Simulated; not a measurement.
# LiF: phonon calculation

LiF (Fm-3m, 2 atoms in the cell), computed with DFT, LDA, PAW with the program's default frozen-core files, scalar-relativistic; harmonic phonons by finite displacements, no spin polarisation.

The structure derives from an entry of the Crystallography Open Database. It belongs to a series of runs on one base structure; here: zone-centre phonons by PAW under 2 GPa. Figures and captions count atoms from 1; the log counts them from 0 in places.

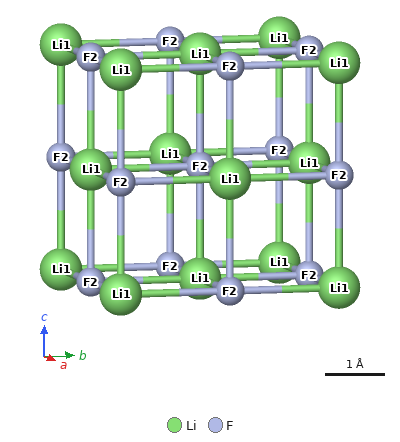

*The input geometry (ball-and-stick view of the cell 4 times as large as that of the calculation, set on its symmetry axes, seen slightly off an axis; atoms are numbered from 1 in the order of the input).*

### The input
```yaml
crystal:
  lattice:
    - [1.94028097832, 1.94028097832, 0.0]
    - [-1.94028097832, 1.94028097832, 0.0]
    - [0.0, 1.94028097832, 1.94028097832]
  atoms:
    - { symbol: Li, position: [0.0, 0.0, 0.0] }
    - { symbol: F, position: [0.5, 0.5, 0.0] }
kpoints:
  mp_grid: { grid: [10, 10, 10] }
scf:
  occupations: { method: fixed }
hamiltonian:
  xc: lda
  pseudopotentials: { kind: paw }
phonons:
  supercell: [1, 1, 1]
```

Run on 1 thread of Intel Xeon (Granite Rapids), 64 GiB of memory available, shared host.

Command:
```bash
dft run input.yaml --threads 1 --pin off --max-ram 3072MiB --backend cpu --events-out ev --progress --plain --runs-dir out
```

### What the program printed
```
Engine: dft, x86_64-unknown-linux-gnu
Pseudopotentials: kind: paw
Pseudopotential: Li, paw, valence charge 3, recommended cutoff 420 eV (normal), Li.paw
Pseudopotential: F, paw, valence charge 7, recommended cutoff 420 eV (normal), F.paw
Functional definition: SPW92
  exchange = slater_x
  correlation = pw_c
Crystal: 2 atoms, lattice volume = 14.609 Å³
Basis set: ecut = 420 eV, 283 PW (Γ)
Bands: 9, of which v1, the nominal top of the filled ones, is band 5 counted from 1 (4 counted from 0)
Symmetry: 48 space group operations
k-points: 47 of 1000
Non-local potential: Li, projectors of the file, l = 0: 3, l = 1: 2, l = 2: 1
Non-local potential: F, projectors of the file, l = 0: 2, l = 1: 2, l = 2: 1
PAW form: soft (Blöchl's): semilocal exchange-correlation on the pseudo side does not see the compensation charge
PAW frozen core: F, regenerated for the run's functional, and the local potential with it (the file was generated under x = pbe(κ = 0.804, μ = 0.2195149727645171), c = pbe(β = 0.06672455060314922))
PAW one-centre angular grid: Li, 110 points (default); XC on 64 Gauss nodes
PAW one-centre angular grid: F, 110 points (default); XC on 64 Gauss nodes
Initial density: superposition of atomic densities (neutral atoms: chi_scale 0, normalization atom), corrected by the library's trained network
Initial wavefunctions: pseudopotential atomic-orbital guess
Functional: x = slater, c = lda
SCF iter   1: F=—  HF=-998.716742 eV  |F-HF|=—  |Δ(HF+E_count)|=         —  Δρ=2.27e-2  dr2=4.97e-2  ethr=1.77e-3  ⟨swp⟩=3.9  Hψ=2295  notcnv=0  defer=79
preconditioner: auto → none  [insulator: Δε(μ)=9.697 eV  Ē_g=23.245 eV  n_scr=0 (ndim 8)  ℏωp=27.5 eV  f_vac=0.000  ε∞_Penn≈2.4]
SCF iter   2: F=—  HF=-998.697858 eV  |F-HF|=—  |Δ(HF+E_count)|=   1.89e-2  Δρ=9.46e-3  dr2=4.80e-3  ethr=4.97e-4  ⟨swp⟩=3.0  Hψ=1078  notcnv=0  defer=90
SCF iter   3: F=—  HF=-998.695476 eV  |F-HF|=—  |Δ(HF+E_count)|=   2.38e-3  Δρ=2.14e-3  dr2=3.42e-4  ethr=4.80e-5  ⟨swp⟩=2.4  Hψ=685  notcnv=0  defer=92
SCF iter   4: F=—  HF=-998.695136 eV  |F-HF|=—  |Δ(HF+E_count)|=   3.40e-4  Δρ=4.27e-4  dr2=9.78e-6  ethr=3.42e-6  ⟨swp⟩=2.0  Hψ=705  notcnv=0  defer=78
SCF iter   5: F=—  HF=-998.695127 eV  |F-HF|=—  |Δ(HF+E_count)|=   9.20e-6  Δρ=5.38e-5  dr2=3.08e-7  ethr=9.78e-8  ⟨swp⟩=2.0  Hψ=470  notcnv=0  defer=7
SCF iter   6: F=—  HF=-998.695126 eV  |F-HF|=—  |Δ(HF+E_count)|=   1.10e-6  Δρ=2.49e-6  dr2=5.16e-10  ethr=3.08e-9  ⟨swp⟩=2.9  Hψ=632  notcnv=0
SCF iter   7: F=-998.695126 eV  HF=-998.695126 eV  |F-HF|=2.73e-12  |Δ(HF+E_count)|=  3.08e-10  Δρ=2.18e-7  dr2=3.31e-12  ethr=1.00e-12  ⟨swp⟩=4.8  Hψ=1760  notcnv=0
SCF 1 converged in 7 iterations: F = -998.695126 eV  dr2 = 3.31e-12
  greatest PAW one-centre occupation: 1.000 electrons in one spin orbital (limit 2), on the Li atom at site 0 (counted from 0), in its partial waves of l = 0
Symmetry: 8 space group operations
k-points: 102 of 1000 (time reversal used)
Initial density: handed on by an earlier stage of this run
Initial wavefunctions: those handed on with the density
iter 1 solved again at ethr=8.93e-8 eV; its pass at ethr=3.10e-3 eV (dr2=8.93e-6 eV) is discarded
SCF iter   1: F=—  HF=-998.695118 eV  |F-HF|=—  |Δ(HF+E_count)|=         —  Δρ=3.60e-4  dr2=9.41e-6  ethr=8.93e-8  ⟨swp⟩=1.8  Hψ=5920  notcnv=0  defer=117
preconditioner: auto → none  [insulator: Δε(μ)=9.921 eV  Ē_g=23.452 eV  n_scr=0 (ndim 8)  ℏωp=27.5 eV  f_vac=0.000  ε∞_Penn≈2.4]
SCF iter   2: F=—  HF=-998.695118 eV  |F-HF|=—  |Δ(HF+E_count)|=   7.13e-8  Δρ=1.65e-4  dr2=1.84e-6  ethr=8.93e-8  ⟨swp⟩=1.0  Hψ=918  notcnv=0  defer=2
SCF iter   3: F=—  HF=-998.695118 eV  |F-HF|=—  |Δ(HF+E_count)|=   9.14e-8  Δρ=7.59e-6  dr2=2.14e-9  ethr=1.84e-8  ⟨swp⟩=1.1  Hψ=949  notcnv=0
SCF iter   4: F=—  HF=-998.695118 eV  |F-HF|=—  |Δ(HF+E_count)|=   4.73e-7  Δρ=1.36e-6  dr2=8.45e-11  ethr=2.14e-11  ⟨swp⟩=2.5  Hψ=1334  notcnv=0
SCF iter   5: F=—  HF=-998.695118 eV  |F-HF|=—  |Δ(HF+E_count)|=  8.67e-11  Δρ=8.93e-7  dr2=6.43e-11  ethr=1.00e-12  ⟨swp⟩=5.0  Hψ=3147  notcnv=0
SCF iter   6: F=-998.695118 eV  HF=-998.695118 eV  |F-HF|=1.14e-13  |Δ(HF+E_count)|=  2.07e-11  Δρ=6.21e-8  dr2=3.02e-13  ethr=1.00e-12  ⟨swp⟩=3.1  Hψ=3393  notcnv=0
SCF 2 converged in 6 iterations: F = -998.695118 eV  dr2 = 3.02e-13
iter 1 solved again at ethr=1.92e-8 eV; its pass at ethr=3.10e-3 eV (dr2=1.92e-6 eV) is discarded
SCF iter   1: F=—  HF=-998.695118 eV  |F-HF|=—  |Δ(HF+E_count)|=         —  Δρ=3.38e-4  dr2=2.44e-6  ethr=1.92e-8  ⟨swp⟩=2.0  Hψ=6198  notcnv=0  defer=109
SCF iter   2: F=—  HF=-998.695117 eV  |F-HF|=—  |Δ(HF+E_count)|=   7.65e-7  Δρ=1.60e-4  dr2=5.31e-7  ethr=1.92e-8  ⟨swp⟩=1.0  Hψ=918  notcnv=0  defer=2
SCF iter   3: F=—  HF=-998.695118 eV  |F-HF|=—  |Δ(HF+E_count)|=   8.27e-7  Δρ=9.90e-6  dr2=2.52e-9  ethr=5.31e-9  ⟨swp⟩=1.0  Hψ=918  notcnv=0
SCF iter   4: F=—  HF=-998.695118 eV  |F-HF|=—  |Δ(HF+E_count)|=  9.72e-10  Δρ=4.21e-7  dr2=8.14e-12  ethr=2.52e-11  ⟨swp⟩=1.0  Hψ=918  notcnv=0
SCF iter   5: F=—  HF=-998.695118 eV  |F-HF|=—  |Δ(HF+E_count)|=  1.59e-12  Δρ=3.47e-7  dr2=9.48e-12  ethr=1.00e-12  ⟨swp⟩=4.6  Hψ=2873  notcnv=0
SCF iter   6: F=-998.695118 eV  HF=-998.695118 eV  |F-HF|=3.41e-13  |Δ(HF+E_count)|=  3.98e-12  Δρ=3.01e-8  dr2=3.32e-14  ethr=1.00e-12  ⟨swp⟩=3.0  Hψ=3155  notcnv=0
SCF 3 converged in 6 iterations: F = -998.695118 eV  dr2 = 3.32e-14
SCF converged after 7 iterations
Free energy (F): -998.695126 eV
Harris-Foulkes:  -998.695126 eV  (|F-HF|=2.73e-12)
Internal energy: -998.695126 eV  (E = F + TS)
E sigma→0 (E₀):  -998.695126 eV
Fermi energy:    1.549490 eV
--- Per-component energies (eV) ---
  E_band       = -110.343454
  E_kinetic    = 230.159763
  E_local      = -606.636345  (includes V_loc(G=0)·N_el)
  E_nonlocal   = 43.131473
  E_hartree    = 209.371498
  E_xc         = -90.069223
  E_vxc        = -116.725078  (∫ρ·V_xc dr)
  E_paw        = -206.470333  (= ΣΔE_a)
  E_vpaw       = -79.018369  (= ΣTr[D̂ρ^β])
  E_aug_tail   = 0.002057  (compensation charges beyond the density's cutoff)
  E_ewald      = -578.297268
  E_core_change = 0.113252  (= ΣΔE_core)
  E_smearing   = -0.000000  (= −TS)
  E_closure    = 0.000000  (closes the sum)
  Σ components = -998.695126   (vs F -998.695126, Δ=0.00e0)
--- Forces (eV/Å), atoms counted from 1 ---
  atom   1  Li     0.00000000     0.00000000     0.00000000
  atom   2  F     -0.00000000    -0.00000000    -0.00000000
  max |Σ_I F_I| component: 6.29e-30 eV/Å
--- Band table (eV; the first three rows and the last of 47) ---
  k-point 0: bands = ["-37.9606", "-18.3552", "1.5495", "1.5495", "1.5495", "11.4707", "26.4640", "26.4640", "26.4640"]
  k-point 1: bands = ["-37.9466", "-18.2930", "1.2602", "1.4277", "1.4277", "11.8687", "24.2818", "24.4287", "24.4287"]
  k-point 2: bands = ["-37.9109", "-18.1091", "0.4383", "1.1163", "1.1163", "12.9948", "21.6358", "22.8254", "23.2358"]
  k-point 46: bands = ["-37.8233", "-17.5287", "-1.0274", "-0.7928", "0.6985", "16.3874", "17.2446", "20.2031", "21.9679"]
--- Phonons: 2 displaced members + reference (amplitude 0.0025 Å, Σ member SCF iterations 12) ---
  symmetry images taken by strict's conditions (phonons.symmetry_images: auto; settled by no image being taken that strict refuses); asymmetry of the core-correction force 1.9e-16 eV/Å at the most on a site, 1.9e-16 eV/Å summed over every site of the supercell
  ASR residual: 2.620e-4 → 0.000e0 eV/Å²; symmetrization residual: 1.499e-4 eV/Å²
  largest component of a force at the reference: 6.3e-30 eV/Å
  ASR residual per site (eV/Å²): 2.48e-4 2.62e-4
  Γ frequencies (cm⁻¹): 0.00 0.00 0.00 358.77 358.77 358.77
  density of states and harmonic sums: on the 27×27×31 q-mesh, interpolated from the force constants of a 1×1×1 supercell (no non-analytic term)
  largest difference from the sums on the solved wave vectors: F 4.12e-1 eV, S 6.71e-4 and C_V 2.58e-4 eV/K
  zero-point energy: 0.089449 eV/cell   skipped modes (ω ≤ 0): 3   left out of the sums: 2.21e-5 of the cell's modes: C_V's classical limit lies that fraction below 3 k_B per atom; for a crystal, a wire or a layer, F and S can be off by more, and a phonons.interpolated_qmesh denser along its periods is the remedy for the sampling
```

### Results in brief

| quantity | value |
| --- | --- |
| outcome | converged |
| space group (tolerance 0.01 Å) | Fm-3m (225) |
| electrons treated | 10 |
| free energy | −998.6951 eV |
| Fermi energy | 1.549 eV |
| gap on the k-point mesh | 9.92 eV |
| largest force (length of the vector) | under 0.001 eV/Å |
| wall time | 1.8 s |
| peak memory | 0.34 GiB |
